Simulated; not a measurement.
**Run report: In2GaAs3, geometry relaxation (part 1 of 2)**

- system: In2GaAs3 (6 atoms in the cell)
- method: DFT LDA, scalar-relativistic, plane waves, PAW, no spin polarisation

The structure derives from a Materials Project entry. It belongs to a series of runs on one base structure; here: cell and atoms relaxed tightly for response.

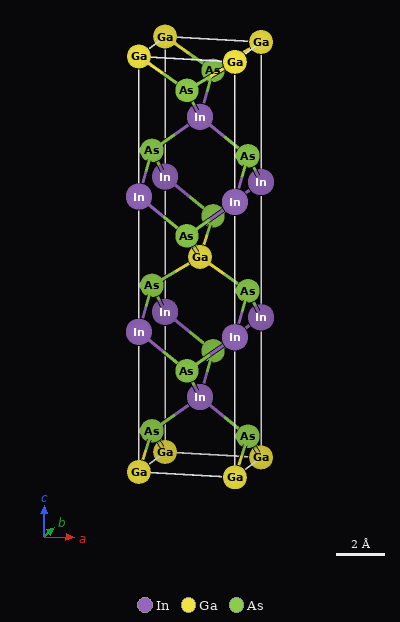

**Figure 1.** The input geometry (ball-and-stick view of the cell 2 times as large as that of the calculation, set on its symmetry axes, seen slightly off an axis). An atom can appear more than once, as a periodic image.

Input file:
```yaml
crystal:
  lattice:
    - [-2.0770358831, 2.0770358831, 8.8669350031]
    - [2.0770358831, -2.0770358831, 8.8669350031]
    - [2.0770358831, 2.0770358831, -8.8669350031]
  atoms:
    - { symbol: In, position: [0.3372395406, 0.3372395406, 0.0] }
    - { symbol: In, position: [0.6627604594, 0.6627604594, 0.0] }
    - { symbol: Ga, position: [0.0, 0.0, 0.0] }
    - { symbol: As, position: [0.25, 0.75, 0.5] }
    - { symbol: As, position: [0.5749149969, 0.0749149969, 0.5] }
    - { symbol: As, position: [0.9250850031, 0.4250850031, 0.5] }
basis:
  ecutwfc: 420
kpoints:
  mp_grid: { grid: [12, 12, 12] }
hamiltonian:
  xc: lda
scf:
  occupations: { method: fermi_dirac, width: 0.15 }
output:
  forces: true
  stress: true
  eigenvalues: true
relax:
  adjacent_minimum: "off"
  f_tol: 0.001
  max_steps: 60
  cell: { stress_tol: 0.01 }
```

Machine: 4 threads of Oxide Virtual Turin-like (Zen 5), 32 GiB of memory available, shared host.

Launch command:
```bash
dft run input.yaml --threads 4 --pin off --max-ram 12288MiB --backend cpu --events-out ev --progress --plain --runs-dir out
```

Output:
```
basis.fft_grid_basis auto: the FFT boxes are laid along the combinations [[1, 0, 1], [0, 1, 1], [0, 0, 1]] of the cell's own vectors, 4.154, 4.154 and 9.341 Å long. The dense box has 30×30×64 points. Along the cell's own vectors, as sized, it would have 64×64×64, 4.55 times as many. Of the 8 symmetry operations that the crystal satisfies within crystal.symmetry.tolerance (time reversal apart; of a slab, those that keep its plane) the dense box along the cell's own vectors carries 8, and the one as laid loses 6 of those. basis.fft_grid_basis: typed keeps the cell's own vectors: state it where this run's energies or levels are differenced outside the engine with another run's, or held beside a run that keeps those vectors.
band count auto-derived: 52 (N_el = 84.0; filled up to band 42; 51 by the electrons, moments and atoms)
Engine: dft, x86_64-unknown-linux-gnu
Pseudopotentials: kind: paw
Pseudopotential: In, paw, valence charge 13, recommended cutoff 420 eV (normal), In.paw
Pseudopotential: Ga, paw, valence charge 13, recommended cutoff 420 eV (normal), Ga.paw
Pseudopotential: As, paw, valence charge 15, recommended cutoff 420 eV (normal), As.paw
Functional definition: SPW92
  exchange = slater_x
  correlation = pw_c
Crystal: 6 atoms, lattice volume = 153.011 Å³
Basis set: ecut = 420 eV, 3001 PW (Γ), FFT grids on a1+a3, a2+a3, a3
Bands: 52, of which v1, the nominal top of the filled ones, is band 42 counted from 1 (41 counted from 0)
Symmetry: 8 space group operations
Space group: I-4m2 (ITA 119), of the structure as read, at distance tolerance 5.3e-5 Å
k-points: 163 of 1728 (time reversal used)
Non-local potential: In, projectors of the file, l = 0: 2, l = 1: 2, l = 2: 2, l = 3: 2
Non-local potential: Ga, projectors of the file, l = 0: 2, l = 1: 2, l = 2: 3, l = 3: 1
Non-local potential: As, projectors of the file, l = 0: 2, l = 1: 2, l = 2: 3, l = 3: 1
PAW form: soft (Blöchl's): semilocal exchange-correlation on the pseudo side does not see the compensation charge
PAW frozen core: In, regenerated for the run's functional, and the local potential with it (the file was generated under x = pbe(κ = 0.804, μ = 0.2195149727645171), c = pbe(β = 0.06672455060314922))
PAW frozen core: Ga, regenerated for the run's functional, and the local potential with it (the file was generated under x = pbe(κ = 0.804, μ = 0.2195149727645171), c = pbe(β = 0.06672455060314922))
PAW frozen core: As, regenerated for the run's functional, and the local potential with it (the file was generated under x = pbe(κ = 0.804, μ = 0.2195149727645171), c = pbe(β = 0.06672455060314922))
PAW one-centre angular grid: In, 590 points (default); XC on 64 Gauss nodes
PAW one-centre angular grid: Ga, 590 points (default); XC on 64 Gauss nodes
PAW one-centre angular grid: As, 590 points (default); XC on 64 Gauss nodes
Initial density: superposition of atomic densities (neutral atoms: chi_scale 0, normalization atom), corrected by the library's trained network
Initial wavefunctions: pseudopotential atomic-orbital guess
Functional: x = slater, c = lda
SCF iter   1: F=—  HF=-28943.701467 eV  |F-HF|=—  |Δ(HF+E_count)|=         —  Δρ=6.62e-3  dr2=4.91e-2  ethr=1.77e-3  ⟨swp⟩=7.1  Hψ=33612  notcnv=0
preconditioner: auto → Resta (q_TF=auto, 2.469 Å⁻¹)  ε∞=3.3  [insulator: Δε(μ)=0.395 eV  Ē_g=14.402 eV  σ=0.150 eV  W_gap=0.53  n_scr=42 (ndim 8)  ℏωp=22.1 eV  f_vac=0.091  D(μ)=0.11/eV (n_scr^D=0)  ε∞_Penn≈3.3]
SCF iter   2: F=—  HF=-28943.685548 eV  |F-HF|=—  |Δ(HF+E_count)|=   1.59e-2  Δρ=3.07e-3  dr2=9.94e-3  ethr=5.85e-5  ⟨swp⟩=2.2  Hψ=15051  notcnv=0
SCF iter   3: F=—  HF=-28943.683359 eV  |F-HF|=—  |Δ(HF+E_count)|=   2.19e-3  Δρ=6.81e-4  dr2=6.47e-4  ethr=1.18e-5  ⟨swp⟩=2.4  Hψ=12636  notcnv=0
SCF iter   4: F=—  HF=-28943.683279 eV  |F-HF|=—  |Δ(HF+E_count)|=   7.99e-5  Δρ=2.86e-4  dr2=1.15e-4  ethr=7.70e-7  ⟨swp⟩=2.0  Hψ=12833  notcnv=0
SCF iter   5: F=—  HF=-28943.683238 eV  |F-HF|=—  |Δ(HF+E_count)|=   4.17e-5  Δρ=9.55e-5  dr2=1.61e-5  ethr=1.37e-7  ⟨swp⟩=2.0  Hψ=12653  notcnv=0
SCF iter   6: F=—  HF=-28943.683244 eV  |F-HF|=—  |Δ(HF+E_count)|=   6.19e-6  Δρ=2.48e-5  dr2=1.21e-6  ethr=1.91e-8  ⟨swp⟩=2.1  Hψ=12438  notcnv=0
SCF iter   7: F=-28943.683244 eV  HF=-28943.683244 eV  |F-HF|=3.91e-8  |Δ(HF+E_count)|=   2.62e-7  Δρ=7.92e-6  dr2=9.67e-8  ethr=1.19e-10  ⟨swp⟩=4.3  Hψ=35053  notcnv=0
SCF 1 converged in 7 iterations: F = -28943.683244 eV  dr2 = 9.67e-8
  greatest PAW one-centre occupation: 0.999 electrons in one spin orbital (limit 2), on the As atom at site 4 (counted from 0), in its partial waves of l = 2
relax step   1: F+E_penalty+E_count = -28943.68324415 eV  Δ(F+E_penalty+E_count) = +0.000e0 eV  max|allowed force component| = 3.189e-3 eV/Å  Δτ_max = 0.0000 Å  P = +0.009 GPa  Ω = 153.011 Å³  (7 SCF iters, dr2 threshold 1.00e-7 eV, accepted)
Crystal: 6 atoms, lattice volume = 153.036 Å³
Initial density: handed on by an earlier stage of this run
Initial wavefunctions: those handed on with the density
iter 1 solved again at ethr=1.46e-9 eV; its pass at ethr=3.10e-3 eV (dr2=1.23e-6 eV) is discarded
SCF iter   1: F=—  HF=-28943.683243 eV  |F-HF|=—  |Δ(HF+E_count)|=         —  Δρ=2.97e-5  dr2=8.57e-7  ethr=1.46e-9  ⟨swp⟩=3.0  Hψ=37481  notcnv=0
preconditioner: auto → Resta (q_TF=auto, 2.469 Å⁻¹)  ε∞=3.3  [insulator: Δε(μ)=0.399 eV  Ē_g=14.428 eV  σ=0.150 eV  W_gap=0.54  n_scr=42 (ndim 8)  ℏωp=22.1 eV  f_vac=0.079  D(μ)=0.10/eV (n_scr^D=0)  ε∞_Penn≈3.3]
SCF iter   2: F=—  HF=-28943.683243 eV  |F-HF|=—  |Δ(HF+E_count)|=   1.81e-7  Δρ=1.52e-5  dr2=2.80e-7  ethr=1.02e-9  ⟨swp⟩=3.0  Hψ=13663  notcnv=0
SCF iter   3: F=—  HF=-28943.683243 eV  |F-HF|=—  |Δ(HF+E_count)|=   3.38e-8  Δρ=3.57e-6  dr2=1.81e-8  ethr=3.34e-10  ⟨swp⟩=2.0  Hψ=12731  notcnv=0
SCF iter   4: F=—  HF=-28943.683243 eV  |F-HF|=—  |Δ(HF+E_count)|=   7.57e-9  Δρ=1.20e-6  dr2=2.33e-9  ethr=2.16e-11  ⟨swp⟩=2.0  Hψ=13694  notcnv=0
SCF iter   5: F=-28943.683243 eV  HF=-28943.683243 eV  |F-HF|=1.46e-11  |Δ(HF+E_count)|=  2.18e-10  Δρ=4.87e-7  dr2=3.44e-10  ethr=1.23e-12  ⟨swp⟩=4.0  Hψ=27250  notcnv=0
SCF 2 converged in 5 iterations: F = -28943.683243 eV  dr2 = 3.44e-10
  greatest PAW one-centre occupation: 0.999 electrons in one spin orbital (limit 2), on the As atom at site 5 (counted from 0), in its partial waves of l = 2
relax step   2: F+E_penalty+E_count = -28943.68324278 eV  Δ(F+E_penalty+E_count) = +1.372e-6 eV  max|allowed force component| = 2.799e-3 eV/Å  Δτ_max = 0.0005 Å  P = -0.002 GPa  Ω = 153.036 Å³  energy of the carried Pulay correction = -4.505e-6 eV  (5 SCF iters, dr2 threshold 1.04e-9 eV, accepted)
Crystal: 6 atoms, lattice volume = 153.032 Å³
iter 1 solved again at ethr=1.06e-10 eV; its pass at ethr=3.10e-3 eV (dr2=8.91e-8 eV) is discarded
SCF iter   1: F=—  HF=-28943.683244 eV  |F-HF|=—  |Δ(HF+E_count)|=         —  Δρ=1.10e-5  dr2=8.33e-8  ethr=1.06e-10  ⟨swp⟩=3.0  Hψ=33701  notcnv=0
preconditioner: auto → Resta (q_TF=auto, 2.469 Å⁻¹)  ε∞=3.3  [insulator: Δε(μ)=0.399 eV  Ē_g=14.428 eV  σ=0.150 eV  W_gap=0.54  n_scr=42 (ndim 8)  ℏωp=22.1 eV  f_vac=0.078  D(μ)=0.10/eV (n_scr^D=0)  ε∞_Penn≈3.3]
SCF iter   2: F=—  HF=-28943.683244 eV  |F-HF|=—  |Δ(HF+E_count)|=   2.78e-8  Δρ=5.21e-6  dr2=2.36e-8  ethr=9.92e-11  ⟨swp⟩=2.0  Hψ=10015  notcnv=0
SCF iter   3: F=—  HF=-28943.683244 eV  |F-HF|=—  |Δ(HF+E_count)|=   7.80e-9  Δρ=9.11e-7  dr2=1.50e-9  ethr=2.81e-11  ⟨swp⟩=2.8  Hψ=15305  notcnv=0
SCF iter   4: F=-28943.683244 eV  HF=-28943.683244 eV  |F-HF|=2.22e-10  |Δ(HF+E_count)|=  5.68e-10  Δρ=2.59e-7  dr2=2.29e-10  ethr=1.00e-12  ⟨swp⟩=4.2  Hψ=29732  notcnv=0
SCF 3 converged in 4 iterations: F = -28943.683244 eV  dr2 = 2.29e-10
relax step   3: F+E_penalty+E_count = -28943.68324415 eV  Δ(F+E_penalty+E_count) = -1.368e-6 eV  max|allowed force component| = 5.205e-5 eV/Å  Δτ_max = 0.0002 Å  P = +0.000 GPa  Ω = 153.032 Å³  energy of the carried Pulay correction = -3.800e-6 eV  (4 SCF iters, dr2 threshold 4.89e-10 eV, accepted)
Initial wavefunctions: pseudopotential atomic-orbital guess (no wavefunctions were taken with the density)
iter 1 solved again at ethr=1.68e-7 eV; its pass at ethr=3.10e-3 eV (dr2=1.41e-4 eV) is discarded
SCF iter   1: F=—  HF=-28943.683246 eV  |F-HF|=—  |Δ(HF+E_count)|=         —  Δρ=3.22e-5  dr2=3.36e-8  ethr=1.68e-7  ⟨swp⟩=2.2  Hψ=50820  notcnv=0
eigensolver tolerance schedule: the retry pair's looser diagonalisation over-reported the residual by 4198.26 of it (diagonalisation noise at 0.29 of the residual, at the tolerance the schedule requests for it); recorded, not acted on — ethr = c·dr2/N_el stays at c = 1.0e-1
SCF iter   2: F=—  HF=-28943.683248 eV  |F-HF|=—  |Δ(HF+E_count)|=   2.51e-6  Δρ=1.63e-5  dr2=8.82e-9  ethr=3.99e-11  ⟨swp⟩=3.0  Hψ=18702  notcnv=0
SCF iter   3: F=—  HF=-28943.683249 eV  |F-HF|=—  |Δ(HF+E_count)|=   4.99e-7  Δρ=1.73e-6  dr2=1.32e-9  ethr=1.05e-11  ⟨swp⟩=2.0  Hψ=12505  notcnv=0
SCF iter   4: F=—  HF=-28943.683249 eV  |F-HF|=—  |Δ(HF+E_count)|=   2.57e-9  Δρ=1.59e-7  dr2=3.14e-11  ethr=1.58e-12  ⟨swp⟩=2.0  Hψ=12795  notcnv=0
SCF iter   5: F=—  HF=-28943.683249 eV  |F-HF|=—  |Δ(HF+E_count)|=  7.28e-12  Δρ=5.84e-8  dr2=5.27e-12  ethr=1.00e-12  ⟨swp⟩=1.0  Hψ=8476  notcnv=0
SCF iter   6: F=-28943.683249 eV  HF=-28943.683249 eV  |F-HF|=7.28e-12  |Δ(HF+E_count)|=  7.28e-12  Δρ=1.93e-8  dr2=5.02e-13  ethr=1.00e-12  ⟨swp⟩=5.4  Hψ=32015  notcnv=0
SCF 4 converged in 6 iterations: F = -28943.683249 eV  dr2 = 5.02e-13
relax step   4: F+E_penalty+E_count = -28943.68324857 eV  Δ(F+E_penalty+E_count) = -4.421e-6 eV  max|allowed force component| = 5.157e-5 eV/Å  Δτ_max = 0.0000 Å  P = +0.000 GPa  Ω = 153.032 Å³  stress off target by 9.06e-5 GPa  SCF on the basis re-selected at this cell (its energy is not comparable with the rows above)  (6 SCF iters)
```

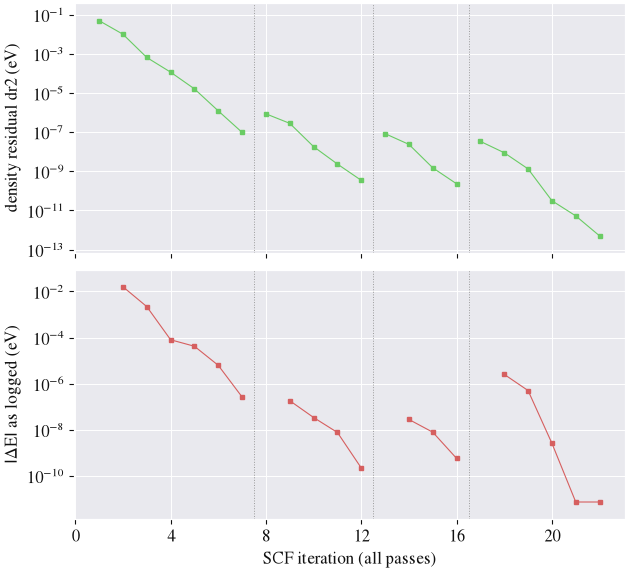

**Figure 2.** Convergence of the self-consistent field: density residual dr2 and size of the energy change against the SCF iteration. The dotted lines part the SCF passes of the relaxation: geometry steps, rejected trials and re-solves on a re-selected basis. The passes take 7, 5, 4 and 6 iterations.

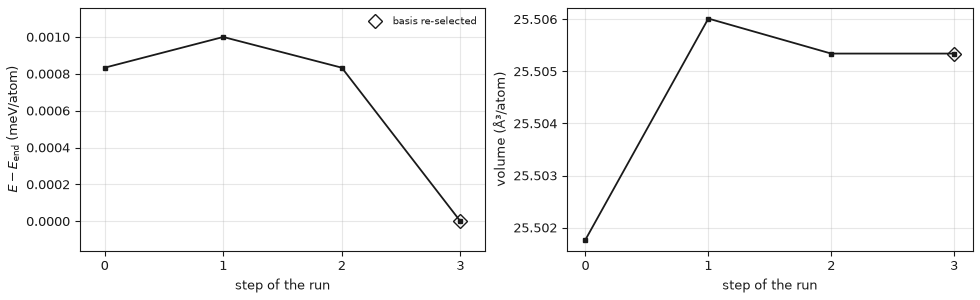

**Figure 3.** Progress of the relaxation, step by step (the first geometry is step 0 here and step 1 in the log). The energy rises by next to nothing (0.0 meV per atom) in 2 geometry steps. Largest force component: 0.0032 eV/Å at the start, under 0.0001 eV/Å at the end. Pressure: 0.01 GPa at the start and 0.00 GPa at the end. No atom moves by more than 0.005 Å relative to the cell. The space group stays I-4m2 (No. 119). A last SCF at the same geometry on a re-selected plane-wave basis shifts the energy by next to nothing (0.0 meV per atom).

Run time: the LDA cell relaxation behind this (6 atoms in its input) took 1.9 min (wall time) on 4 threads of virtual AMD Turin (Zen 5). The machine was shared, so the time is rough. The program was a development build.
